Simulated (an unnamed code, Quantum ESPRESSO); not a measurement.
# AlP (F-43m): phonons by linear response, part 4 of 4

How does AlP (F-43m) vibrate, and is this structure a minimum?

Quantum ESPRESSO 7.5; DFT PBE, scalar-relativistic, plane waves, GBRV ultrasoft pseudopotentials.

So far, lowest frequency on the path (cm⁻¹): step 13 (the dispersion under another sum rule (asr no)) -3.61.

The database entry behind the starting cell differs from later determinations by our own check (0.1 to 0.3 % short, probably kX units), so it need not match the best structure at ambient conditions.

## (14) A second program

The same cell goes through another code, with its own cutoff. It uses its own PAW datasets, so the potentials differ. Its k mesh is centred on Γ.

This step: DFT PBE, scalar-relativistic, plane waves, PAW (unnamed code).

The input, input.yaml:

```yaml
crystal:
  lattice:
    - [-2.7527087604, 0.0, 2.7527087604]
    - [0.0, 2.7527087604, 2.7527087604]
    - [-2.7527087604, 2.7527087604, 0.0]
  atoms:
    - { symbol: Al, position: [0.0, 0.0, 0.0] }
    - { symbol: P, position: [0.25, 0.25, 0.25] }
kpoints:
  mp_grid: { grid: [8, 8, 8] }
hamiltonian:
  xc: pbe
scf:
  occupations: { method: fixed }
output:
  eigenvalues: true
phonons:
  method: dfpt
  dielectric: true
  rigid_motions: translations
  qmesh: [4, 4, 4]
  temperatures: { t_max: 1000, t_step: 50 }
  qpath:
    path:
      - [[0.0, 0.0, 0.0], [0.0, 0.5, 0.5], [0.0, 0.625, 0.375]]
      - [[-0.375, 0.375, 0.0], [0.0, 0.0, 0.0], [0.0, 0.5, 0.0], [-0.25, 0.5, 0.25], [0.0, 0.5, 0.5]]
    npoints: 12
```

Launch:

```
dft run input.yaml --threads 4 --pin off --max-ram 8192MiB --backend cpu --events-out ev --progress --plain --runs-dir out
```

Numbers of over 12 decimals in the logs are rounded to 6 here.

What it wrote:

```text
Warning: phonons: the dynamical matrix that this run interpolates holds no multipole term above the dipole-dipole one, and a site of this crystal is no centre of inversion, so its interpolated transverse optical and acoustic branches and sound speeds can stay off near Gamma, and the density of states and the thermodynamics with them. What a run solves at a wave vector of phonons.qpoints, Gamma apart, where the deck admits one, is free of this, and under fd what a larger phonons.supercell samples
Engine: dft, aarch64-unknown-linux-gnu
Pseudopotentials: kind: paw
Pseudopotential: Al, paw, valence charge 3, recommended cutoff 420 eV (normal), Al.paw
Pseudopotential: P, paw, valence charge 5, recommended cutoff 420 eV (normal), P.paw
Functional definition: PBE
  parameter kappa = 0.804
  parameter beta = 0.066725
  exchange = pbe_x(kappa = kappa, mu = beta*pi^2/3)
  correlation = pbe_c(beta = beta)
Crystal: 2 atoms, lattice volume = 41.717 Å³
Basis set: ecut = 420 eV, 869 PW (Γ), exchange–correlation on 54×54×54 points (8 copies of the dense FFT grid, shifted against one another)
Bands: 8, of which v1, the nominal top of the filled ones, is band 4 counted from 1 (3 counted from 0)
Symmetry: 24 space group operations
k-points: 95 of 512 (irreducible under 4 space group operations, time reversal used)
Non-local potential: Al, projectors of the file, l = 0: 2, l = 1: 2, l = 2: 1
Non-local potential: P, projectors of the file, l = 0: 2, l = 1: 2, l = 2: 2
PAW form: soft (Blöchl's): semilocal exchange-correlation on the pseudo side does not see the compensation charge
PAW one-centre angular grid: Al, 110 points (default); XC on 64 Gauss nodes
PAW one-centre angular grid: P, 110 points (default); XC on 64 Gauss nodes
Initial density: superposition of atomic densities (neutral atoms: chi_scale 0, normalization atom), corrected by the library's trained network
Initial wavefunctions: pseudopotential atomic-orbital guess
Functional: x = pbe(κ = 0.804, μ = 0.219515), c = pbe(β = 0.066725)
SCF iter   1: F=—  HF=-1294.443587 eV  |F-HF|=—  |Δ(HF+E_count)|=         —  Δρ=1.32e-3  dr2=1.25e-3  ethr=1.77e-3  ⟨swp⟩=5.5  Hψ=5581  notcnv=0  defer=176
preconditioner: auto → none  [insulator: Δε(μ)=1.613 eV  Ē_g=9.850 eV  n_scr=8 (ndim 8)  ℏωp=16.3 eV  f_vac=0.000  ε∞_Penn≈3.7]
SCF iter   2: F=—  HF=-1294.443215 eV  |F-HF|=—  |Δ(HF+E_count)|=   3.73e-4  Δρ=3.99e-4  dr2=5.58e-5  ethr=1.56e-5  ⟨swp⟩=2.7  Hψ=2030  notcnv=0  defer=185
SCF iter   3: F=—  HF=-1294.443272 eV  |F-HF|=—  |Δ(HF+E_count)|=   5.75e-5  Δρ=1.71e-4  dr2=8.29e-6  ethr=6.98e-7  ⟨swp⟩=2.2  Hψ=1107  notcnv=0  defer=180
SCF iter   4: F=—  HF=-1294.443284 eV  |F-HF|=—  |Δ(HF+E_count)|=   1.14e-5  Δρ=2.31e-5  dr2=3.79e-7  ethr=1.04e-7  ⟨swp⟩=2.5  Hψ=1154  notcnv=0  defer=158
SCF iter   5: F=—  HF=-1294.443283 eV  |F-HF|=—  |Δ(HF+E_count)|=   6.06e-7  Δρ=5.04e-6  dr2=1.52e-8  ethr=4.74e-9  ⟨swp⟩=2.1  Hψ=1127  notcnv=0  defer=130
SCF iter   6: F=—  HF=-1294.443283 eV  |F-HF|=—  |Δ(HF+E_count)|=   1.88e-9  Δρ=1.34e-6  dr2=1.16e-9  ethr=1.90e-10  ⟨swp⟩=2.7  Hψ=1281  notcnv=0  defer=131
SCF iter   7: F=—  HF=-1294.443283 eV  |F-HF|=—  |Δ(HF+E_count)|=  3.46e-10  Δρ=4.90e-7  dr2=1.56e-10  ethr=1.25e-12  ⟨swp⟩=10.5  Hψ=5922  notcnv=0
SCF iter   8: F=-1294.443283 eV  HF=-1294.443283 eV  |F-HF|=3.18e-12  |Δ(HF+E_count)|=  5.07e-11  Δρ=7.72e-8  dr2=4.00e-12  ethr=1.25e-12  ⟨swp⟩=6.0  Hψ=2940  notcnv=0
SCF 1 converged in 8 iterations: F = -1294.443283 eV  dr2 = 4.00e-12
  greatest PAW one-centre occupation: 0.780 electrons in one spin orbital (limit 2), on the P atom at site 1 (counted from 0), in its partial waves of l = 0
DFPT response loops at Γ: preconditioner auto → none (the input reference at scf.mixing.eps_inf says where Resta's filter doesn't serve); β = 0.50; Broyden in place of MSR1
── the response to a field inside a basis, on 8×8×8 k-points: an SCF that follows is theirs, and a resumed run solves both again ──
Bands: 5, of which v1, the nominal top of the filled ones, is band 4 counted from 1 (3 counted from 0)
k-points: 60 of 512 (irreducible under 6 space group operations, time reversal used)
Initial density: handed on by an earlier stage of this run
Initial wavefunctions: pseudopotential atomic-orbital guess (no wavefunctions were taken with the density)
Eigensolver: Dense (60 Hₖ)
SCF iter   1: F=—  HF=-1294.443917 eV  |F-HF|=—  |Δ(HF+E_count)|=         —  Δρ=5.33e-5  dr2=1.10e-6  ethr=1.00e-1
preconditioner: auto → none  [insulator: Δε(μ)=1.824 eV  Ē_g=7.734 eV  n_scr=8 (ndim 8)  ℏωp=16.3 eV  f_vac=0.000  ε∞_Penn≈5.4]
SCF iter   2: F=-1294.443917 eV  HF=-1294.443917 eV  |F-HF|=1.70e-7  |Δ(HF+E_count)|=   1.64e-7  Δρ=2.43e-5  dr2=7.49e-8  ethr=1.38e-8
SCF 1 converged in 2 iterations: F = -1294.443917 eV  dr2 = 7.49e-8
DFPT response loops at Γ: mixed as the last ones told, above
WARN: field response: ε∞ stands inside a basis, on 8×8×8 points; the force constants stand on the 8×8×8 k-mesh, whose period is 13.28 times the interband length at k = (0.0000, 0.0000, 0.0000), direct gap 3.096 eV, under 14: take them and everything formed from them as unconverged, and compare with a denser kpoints.mp_grid
NSCF: frozen V_eff on 29 k-points
NSCF: frozen V_eff on 576 k-points
DFPT response loops at q = (0, 0, 0.25) (fractional): mixed as the last ones told, above
NSCF: frozen V_eff on 300 k-points
DFPT response loops at q = (0, 0, -0.5) (fractional): preconditioner auto → Resta (q_TF=auto, 2.072 Å⁻¹)  ε∞=6.1 (no band partly filled); β = 1.00, the filter's whole step (`scf.mixing.beta` (0.50) is not read by the response loops at its default; to damp them type it under 1.00, their step now; it binds the ground state too); Broyden in place of MSR1
NSCF: frozen V_eff on 328 k-points
DFPT response loops at q = (0, 0.25, 0.25) (fractional): preconditioner auto → none (the input reference at scf.mixing.eps_inf says where Resta's filter doesn't serve); β = 0.50; Broyden in place of MSR1
NSCF: frozen V_eff on 1024 k-points
DFPT response loops at q = (0, 0.25, -0.5) (fractional): preconditioner auto → Resta (q_TF=auto, 2.072 Å⁻¹)  ε∞=6.1 (no band partly filled); β = 1.00, the filter's whole step (`scf.mixing.beta` (0.50) is not read by the response loops at its default; to damp them type it under 1.00, their step now; it binds the ground state too); Broyden in place of MSR1
NSCF: frozen V_eff on 576 k-points
DFPT response loops at q = (0, 0.25, -0.25) (fractional): preconditioner auto → none (the input reference at scf.mixing.eps_inf says where Resta's filter doesn't serve); β = 0.50; Broyden in place of MSR1
NSCF: frozen V_eff on 190 k-points
DFPT response loops at q = (0, -0.5, -0.5) (fractional): preconditioner auto → Resta (q_TF=auto, 2.072 Å⁻¹)  ε∞=6.1 (no band partly filled); β = 1.00, the filter's whole step (`scf.mixing.beta` (0.50) is not read by the response loops at its default; to damp them type it under 1.00, their step now; it binds the ground state too); Broyden in place of MSR1
NSCF: frozen V_eff on 328 k-points
DFPT response loops at q = (0.25, -0.5, -0.25) (fractional): preconditioner auto → none (the input reference at scf.mixing.eps_inf says where Resta's filter doesn't serve); β = 0.50; Broyden in place of MSR1
SCF converged after 8 iterations
Free energy (F): -1294.443283 eV
Harris-Foulkes:  -1294.443283 eV  (|F-HF|=3.18e-12)
Internal energy: -1294.443283 eV  (E = F + TS)
E sigma→0 (E₀):  -1294.443283 eV
Fermi energy:    4.808248 eV
--- Per-component energies (eV) ---
  E_band       = 3.416557
  E_kinetic    = 93.150961
  E_local      = -84.040240  (includes V_loc(G=0)·N_el)
  E_nonlocal   = 44.441499
  E_hartree    = 25.441957
  E_xc         = -101.271557
  E_vxc        = -89.713583  (∫ρ·V_xc dr)
  E_paw        = -1036.841243  (= ΣΔE_a)
  E_vpaw       = -11.306008  (= ΣTr[D̂ρ^β])
  E_aug_tail   = 0.000001  (compensation charges beyond the density's cutoff)
  E_ewald      = -235.324660
  E_smearing   = -0.000000  (= −TS)
  E_closure    = -0.000000  (closes the sum)
  Σ components = -1294.443283   (vs F -1294.443283, Δ=0.00e0)
--- Band table (eV; the first three rows and the last of 95) ---
  k-point 0: bands = ["-6.5508", "4.8082", "4.8082", "4.8082", "7.9043", "9.3365", "9.3365", "9.3365"]
  k-point 1: bands = ["-6.3835", "3.5945", "4.6640", "4.6640", "8.3758", "9.6125", "9.6125", "9.8017"]
  k-point 2: bands = ["-5.9135", "1.6822", "4.3765", "4.3765", "8.0384", "9.9199", "9.9199", "11.5843"]
  k-point 94: bands = ["-4.2963", "-0.4120", "2.7602", "2.7602", "6.4380", "7.2851", "15.6587", "15.6587"]
--- Phonons (Γ-DFPT): 2 representative perturbations + reference, on 95 of 512 k-points (Σ response iterations 6) ---
  k mesh reduced under 4 symmetry operations, with k and −k counted as one. Each operation leaves every solved perturbation unchanged. A smaller set is not considered because the run solves the response to a homogeneous field
  ASR residual: 6.249e-5 → 0.000e0 eV/Å²; symmetrization residual: 6.619e-7 eV/Å²
  ASR residual per site (eV/Å²): 4.36e-5 6.25e-5
  Γ frequencies (cm⁻¹): 0.00 0.00 0.00 427.25 427.25 427.25
  ε∞ (high-frequency dielectric tensor):
        8.117811    -0.000000     0.000000
       -0.000000     8.117811     0.000000
        0.000000     0.000000     8.117811
  ε⁰ (static dielectric tensor: ions relaxed, cell fixed):
       10.376198    -0.000000     0.000000
       -0.000000    10.376198     0.000000
        0.000000     0.000000    10.376198
  ε⁰ − ε∞ (ionic part):
        2.258387    -0.000000     0.000000
       -0.000000     2.258387     0.000000
        0.000000     0.000000     2.258387
  softest optical mode at Γ: 427.25 cm⁻¹; the repairs (sum rule, projections) moved no ω² at Γ by more than (0.77 cm⁻¹)²
  Born effective charges Z* (e; rows j = field, columns β = displacement):
    site 0:
         2.24498   -0.00000    0.00000
        -0.00000    2.24498    0.00000
         0.00000    0.00000    2.24498
    site 1:
        -2.24498    0.00000   -0.00000
         0.00000   -2.24498   -0.00000
        -0.00000   -0.00000   -2.24498
  Z* charge neutrality: 4.483e-4 e pre-enforcement
  solved inside a basis spanned on kpoints, on 8×8×8 k-points, its susceptibility summed on 12×12×12: ε∞ is read to err by 2.2e-2, Z* by 7.7e-3 e (field_mesh: kpoints solves on kpoints); Z* is corrected for what the basis lacks
  optical modes at Γ without the LO–TO term, one row a degenerate level:
      ω (cm⁻¹)  modes    IR ((D/Å)²/amu)
        427.25      3            24.1902
  optical modes at Γ + LO–TO along q̂ = [1.0000, 0.0000, 0.0000]:
      ω (cm⁻¹)  modes    IR ((D/Å)²/amu)
        427.25      2            16.1268
        483.04      1             8.0634
  optical modes at Γ + LO–TO along q̂ = [0.0000, 1.0000, 0.0000]:
      ω (cm⁻¹)  modes    IR ((D/Å)²/amu)
        427.25      2            16.1268
        483.04      1             8.0634
  optical modes at Γ + LO–TO along q̂ = [0.0000, 0.0000, 1.0000]:
      ω (cm⁻¹)  modes    IR ((D/Å)²/amu)
        427.25      2            16.1268
        483.04      1             8.0634
--- Phonons (arbitrary-q DFPT): 8 irreducible q on the 4×4×4 mesh ---
  q = [0.0000, 0.0000, 0.0000] (star 1, of the zone-centre solve; hermiticity 1.37e-7, symmetrization 7.34e-16): 0.00 0.00 0.00 427.25 427.25 427.25
  q = [0.0000, 0.0000, 0.2500] (star 8, 2 solved perturbations on 288 of 512 k-point pairs; hermiticity 7.69e-8, symmetrization 6.76e-15): 86.13 86.13 207.87 417.17 417.17 453.93
  q = [0.0000, 0.0000, -0.5000] (star 4, 2 solved perturbations on 150 of 512 k-point pairs; hermiticity 4.63e-8, symmetrization 2.85e-14): 107.25 107.25 333.51 390.35 412.96 412.96
  q = [0.0000, 0.2500, 0.2500] (star 6, 4 solved perturbations in 528 linear systems a pass and spin channel, the states on 164 of 512 k-point pairs; hermiticity 6.71e-8, symmetrization 4.52e-15): 118.93 118.93 212.79 406.71 406.71 460.87
  q = [0.0000, 0.2500, -0.5000] (star 24, 4 solved perturbations in 1600 linear systems a pass and spin channel, the states on 512 of 512 k-point pairs; hermiticity 8.37e-8, symmetrization 8.54e-15): 135.48 179.80 293.48 387.17 401.83 420.77
  q = [0.0000, 0.2500, -0.2500] (star 12, 4 solved perturbations in 904 linear systems a pass and spin channel, the states on 288 of 512 k-point pairs; hermiticity 7.27e-8, symmetrization 6.17e-15): 124.68 177.76 262.33 390.56 405.86 429.79
  q = [0.0000, -0.5000, -0.5000] (star 3, 4 solved perturbations in 308 linear systems a pass and spin channel, the states on 95 of 512 k-point pairs; hermiticity 1.02e-7, symmetrization 3.52e-15): 144.66 144.66 346.82 397.90 397.90 403.61
  q = [0.2500, -0.5000, -0.2500] (star 6, 4 solved perturbations in 502 linear systems a pass and spin channel, the states on 164 of 512 k-point pairs; hermiticity 3.77e-8, symmetrization 4.39e-15): 175.02 195.19 316.44 350.04 400.94 415.74
  sum rule: each row above includes the acoustic sum rule's correction from the zone centre's row sums; it moved no ω² by more than (0.74 cm⁻¹)²
  mesh force constants: q→R imaginary residual 1.78e-18; ASR residual 6.249e-5 → 0.000e0 eV/Å²; symmetrization residual 8.882e-15 eV/Å²
  interpolated dispersion: 75 rows × 6 modes
  density of states and harmonic sums: on the 20×20×20 q-mesh, interpolated from the force constants of a 4×4×4 supercell (with the dipole–dipole term)
  largest difference from the sums on the solved wave vectors: F 9.16e-3 eV, S 1.32e-5 and C_V 4.00e-6 eV/K
  zero-point energy: 0.110463 eV/cell   skipped modes (ω ≤ 0): 3   left out of the sums: 6.25e-5 of the cell's modes: C_V's classical limit lies that fraction below 3 k_B per atom; for a crystal, a wire or a layer, F and S can be off by more, and a phonons.interpolated_qmesh denser along its periods is the remedy for the sampling
```

Elapsed: 34 s, on 4 threads of Arm Neoverse V2, shared host; peak memory 0.7 GiB; 2.2 min of CPU time.

This step gave:

* gap on the k-mesh: 1.630 eV
* sum-rule residual before enforcement: 6.25e-5 eV/Å²
* miss of the charge sum rule: 4.48e-4 e
* estimated error of the dielectric tensor: 0.02211
* estimated error of the Born charges: 0.007683 e
* lowest frequency on the path: 0 cm⁻¹
* mean frequency: 297 cm⁻¹
* Debye temperature (second moment): 598 K
* logarithmic mean frequency: 264.2 cm⁻¹
* highest optical zone-centre mode (no LO-TO term): 427.2 cm⁻¹
* lowest optical zone-centre mode: 427.2 cm⁻¹
* mean high-frequency dielectric constant: 8.118
* largest Born charge in size (third of the trace): 2.245 e
* mean static dielectric constant: 10.38

Transverse modes. Infrared lines, with heights relative to the strongest:

```
position (cm⁻¹)  label  IR intensity ((D/Å)²/amu), degenerate modes summed, relative
            427     T2                                                           100
```

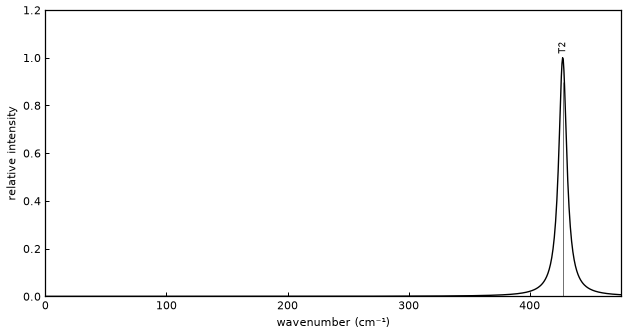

The infrared spectrum, broadened with Lorentzians of width 8 cm⁻¹; bars mark the lines.

The log warns that the force constants on this k mesh are to be taken as unconverged.

## (15) Side by side: QE GBRV and the unnamed code, PAW

Worked out from the results:

```yaml
root_mean_square_difference: 0.39 cm⁻¹
largest_difference: 0.77 cm⁻¹
root_mean_square_difference_on_the_path: 0.4 cm⁻¹
largest_difference_on_the_path: 1.2 cm⁻¹
```

The 12 of 45 modes that differ most. Frequencies side by side:

```
q (reciprocal lattice)  mode  QE GBRV (cm⁻¹)  unnamed, PAW (cm⁻¹)
              0 0 0.25     6           453.4               453.9
              0 0 -0.5     4           389.6               390.4
           0 0.25 0.25     6           460.3               460.9
           0 0.25 -0.5     4           386.5               387.2
           0 0.25 -0.5     5           401.4               401.8
          0 0.25 -0.25     4           389.9               390.6
           0 -0.5 -0.5     4           397.4               397.9
           0 -0.5 -0.5     5           397.4               397.9
           0 -0.5 -0.5     6           403.1               403.6
       0.25 -0.5 -0.25     3           315.9               316.4
       0.25 -0.5 -0.25     4           349.4                 350
       0.25 -0.5 -0.25     5           400.5               400.9
```

The two runs side by side. Further quantities:

```
                                                                               quantity  QE GBRV  unnamed, PAW
                                                                                mean ε∞    8.372        8.118
largest Born charge in size (e; the first before, the second after the charge sum rule)    2.279        2.245
```

The interpolated bands of the two lie on top of each other.

At the solved wavevectors the largest difference (acoustic modes at Γ apart) is 0.2 % of the highest mode; ε∞ differs by 3.1 %.

## (16) Outcome

| Property | Result |
| --- | --- |
| space group after relaxation | F-43m |
| volume per atom | 20.9 Å³ |
| gap on the k-mesh | 1.63 eV |
| highest optical zone-centre mode (no LO-TO term) | 427.0 cm⁻¹ |
| highest mode moved by the LO-TO term | 481.8 cm⁻¹ |
| mean high-frequency dielectric constant | 8.37 |
| largest Born charge in size (third of the trace) | 2.28 e |
| mean static dielectric constant | 10.7 |
| q mesh | 4×4×4 |
| lowest mode on the q mesh (acoustic ones at the zone centre apart) | 86.3 cm⁻¹ |
| zero-point energy per atom | 55.2 meV |
| heat capacity at 300 K | 20.7 J/(mol atoms K) |
| vibrational entropy at 300 K | 21.3 J/(mol atoms K) |
| imaginary modes on the q mesh | none |
| largest difference from the unnamed code, PAW | 0.77 cm⁻¹ |

**Reading.** AlP (F-43m) is dynamically stable on the 4×4×4 mesh; its spectrum reaches 482 cm⁻¹. At the PBE level the optical modes of AlP (F-43m) at the zone centre (no LO-TO term) lie at 427 cm⁻¹. Along the directions run, the highest mode that the macroscopic field moves lies at 482 cm⁻¹. Lattice motion raises the mean dielectric constant from 8.372 to 10.66. The Born charge of Al is 2.235 e against a formal charge of +3: moving the atom carries less polarisation than a rigid ion would, as is usual in tetrahedral, largely covalent crystals. The Lyddane-Sachs-Teller relation holds: (ωLO/ωTO)² is 1.27 and ε₀/ε∞ is 1.27. QE GBRV and the unnamed code, PAW agree to 0.77 cm⁻¹ (0.2 % of the highest mode compared) on all solved modes but the acoustic ones at Γ, without the LO-TO term. The highest LO mode, which hangs on the field response, is 482 against 483 cm⁻¹. These are harmonic frequencies at zero temperature: anharmonic shifts and linewidths and thermal expansion are left out. The unnamed code's log warns that force constants on this k mesh are to be taken as unconverged, an error that the frequencies of both programs share.

[Host names and launcher messages were left out of these logs when they were recorded.]

[Logs are printed without paths, hosts, clocks, repeated set-up lines and the standing remarks that a program may print on its own settings, such as how far it seeks lower states.]

[Hosts, paths, dates, database ids (printed as entryN), source tags and the programs' standing remarks are cut or masked in the printed files.]
